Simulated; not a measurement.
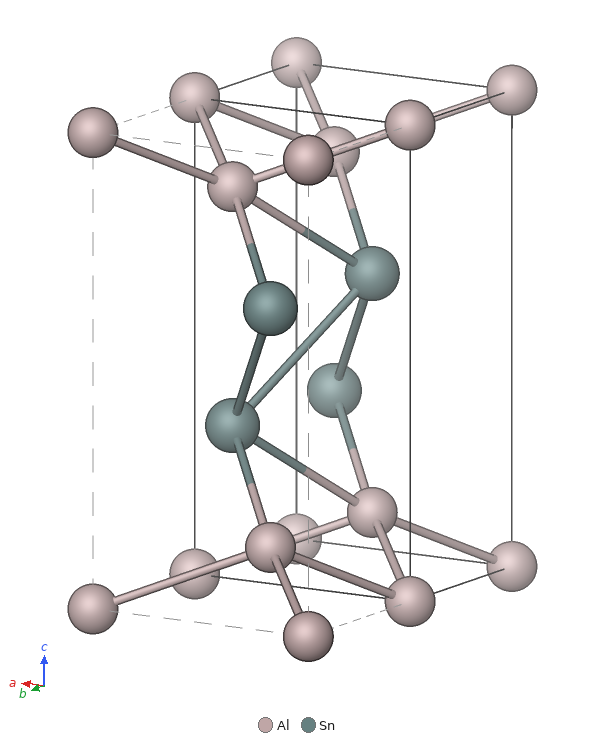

The structure above is drawn in ball-and-stick style and viewed from a general direction. The drawing covers 1×2×1 cells, and the solid lines enclose one conventional unit cell.

Formula: Al$_{3}$Sn$_{2}$. The structure has P-3m1 (No. 164) symmetry and a primitive hexagonal lattice. Content of the cell: 3 Al, 2 Sn (Z = 1). Sn is linked to three Al and three Sn in a distorted trigonal prismatic arrangement. Al takes two kinds of site: 1a with six Al; 2d with three Al and three Sn. The bonds build a three-dimensional framework.

The initial geometry was a structure listed in the Materials Project, with elements exchanged, so it need not be a known form of the compound. The geometry comes from a coarse first relaxation with DFT PBE, scalar-relativistic, plane waves, PAW.

Cost: the PBE cell relaxation behind this (5 atoms in its input) took 27 s of wall time on one thread of AMD EPYC 9R45 (Zen 5), with a peak memory of 0.46 GiB. The host was shared, so the time is rough. The program was a development build.
